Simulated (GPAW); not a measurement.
# Local fields in the response of NaI

NaI, cubic, space group Fm3̄m (No. 225), with a = 6.473 Å. GPAW computed the response with LDA, with local fields in the random-phase approximation (RPA), on a mesh of 16 × 16 × 16 k-points, with Lorentzian lines of 0.20 eV full width, widened afterwards by a Gaussian of 0.25 eV to dampen the ripples of the k-mesh.

The dashed curve comes from the same bands and matrix elements, but takes the inner field as uniform.

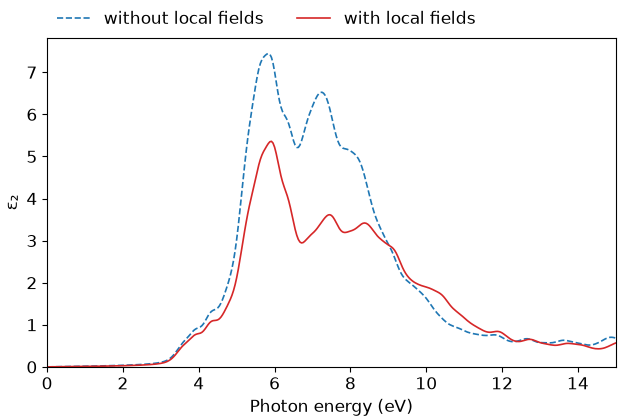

Local fields take the electrons' dielectric constant ε∞ from 3.88 to 3.19, a change of −17.6 %. Over the range shown they shrink the area under ε₂ by 24 %. The tallest peak of ε₂ stays near 5.9 eV while its height goes from 7.45 to 5.36.

Weak waves in the curves can still stem from the k-mesh. Excitons are missing, so measured absorption is stronger near its onset. The gap of LDA is as a rule too small: direct transitions that show just above it here may need more energy in the real crystal. Spin–orbit coupling, sizeable for I, isn't included.

Wall times in the study that this comes from, which may hold more runs than are used here (GPAW, LDA, NaI, 2 atoms, cutoff 450 eV), all on 1 thread of Arm Neoverse V1, shared host:

| run | k-mesh | local-field cutoff | wall time |
| --- | --- | --- | --- |
| SCF | 6×6×6 | – | 5.5 s |
| states at fixed density | 16×16×16 | – | 4.4 min |
| dielectric function | 16×16×16 | 50 eV | 30 s |

Each time is that of one step. Some steps read the files of earlier runs, which need not all be listed here.
